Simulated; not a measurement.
Consider Ni3Pt, space group Pm-3m.

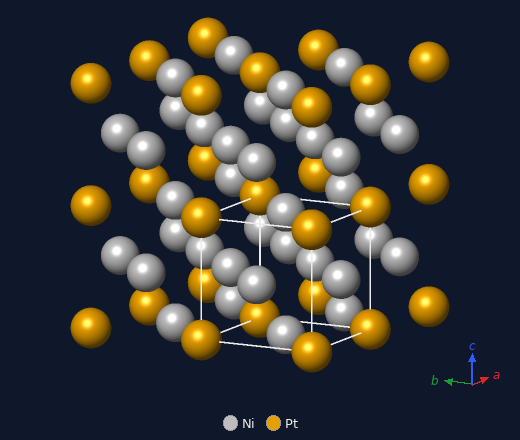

The structure (nickel light grey, platinum orange). 2×2×2 cells are drawn. Some periodic images of atoms are drawn too.

It takes space group Pm-3m (No. 221, cubic). Conventional cell: a = 3.625 Å, b = 3.625 Å, c = 3.625 Å, α = 90.00°, β = 90.00°, γ = 90.00°. Ni has 8 Ni at 2.56 Å and 4 Pt at 2.56 Å nearest. Nearest to Pt lie 12 Ni at 2.56 Å. Farther neighbours are not listed.

```cif
data_structure
_symmetry_space_group_name_H-M 'P 1'
_symmetry_Int_Tables_number 1
_cell_length_a 3.6246
_cell_length_b 3.6246
_cell_length_c 3.6246
_cell_angle_alpha 90.000
_cell_angle_beta 90.000
_cell_angle_gamma 90.000
_cell_volume 47.62
loop_
_atom_site_label
_atom_site_type_symbol
_atom_site_fract_x
_atom_site_fract_y
_atom_site_fract_z
_atom_site_occupancy
Ni1 Ni 0.50000 0.00000 0.50000 1
Ni2 Ni 0.00000 0.50000 0.50000 1
Ni3 Ni 0.50000 0.50000 0.00000 1
Pt4 Pt 0.00000 0.00000 0.00000 1
```

Method: PBE; plane-wave spin-polarised DFT, collinear, PAW, self-consistent single point; PAW set soft_1. Run with cutoff 420 eV, 8×8×8 k-mesh, Fermi-Dirac occupations, smearing width 0.05 eV, search for lower states off, initial order ferro +++, supercell matrix ([1, 0, 0], [0, 1, 0], [0, 0, 1]), start orbitals atoms, PAW set soft 1, starting moments 1 1 1 0 μB. The run is spin-polarised. Functional: PBE. The cell is a computed entry of a database, at its computed volume; whether it is the phase that this substance takes at low temperature was not checked, so the results belong to this structure alone. The self-consistent state leaves out spin–orbit coupling, though moments sit on 4d or 5d atoms. The program's own search for lower states was off in the run that this rests on.

**Question.** What does the calculation give for the site moment?

The site moments add up to 2.45 μB, near the cell's 2.34 μB; the space between the atoms is polarised against them. Symmetry leaves 2 kinds of site among the 4 atoms, and equivalent atoms carry values of equal size. Of the site moment by atom, the largest in size is 0.702 μB, on Ni1.

Site moment by atom:

```tsv
atom	site moment (μB)
Ni1	0.702
Ni2	0.702
Ni3	0.702
Pt4	0.343
```

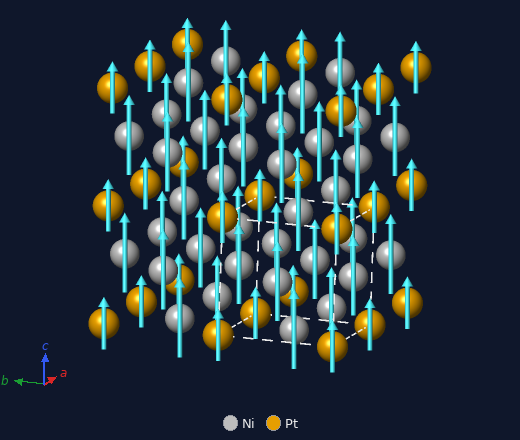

Site moment as arrows, the longest 0.702 μB. Up and down stand for the sign. Arrows give size and sign along the axis of quantisation, drawn up and down the page. 2×2×2 cells are drawn.

Cost of the run (SCF, PBE, spin-polarised, Ni3Pt, 4 atoms, k-mesh 8×8×8, cutoff 420 eV): 5.6 s of wall time on 4 threads of Arm Neoverse N1, shared host.

[Logs and program files are shortened in this print: banners, set-up blocks, solver, clock and traceback lines can be left out without a mark of their own.]

[Logs are printed without paths, hosts, clocks, repeated set-up lines and the standing remarks that a program may print on its own settings, such as how far it seeks lower states.]

[Hosts, paths, dates, database ids (printed as entryN), source tags and the programs' standing remarks are cut or masked in the printed files.]

[Where a cell is said to come from a database of computed structures, the database is the Materials Project.]
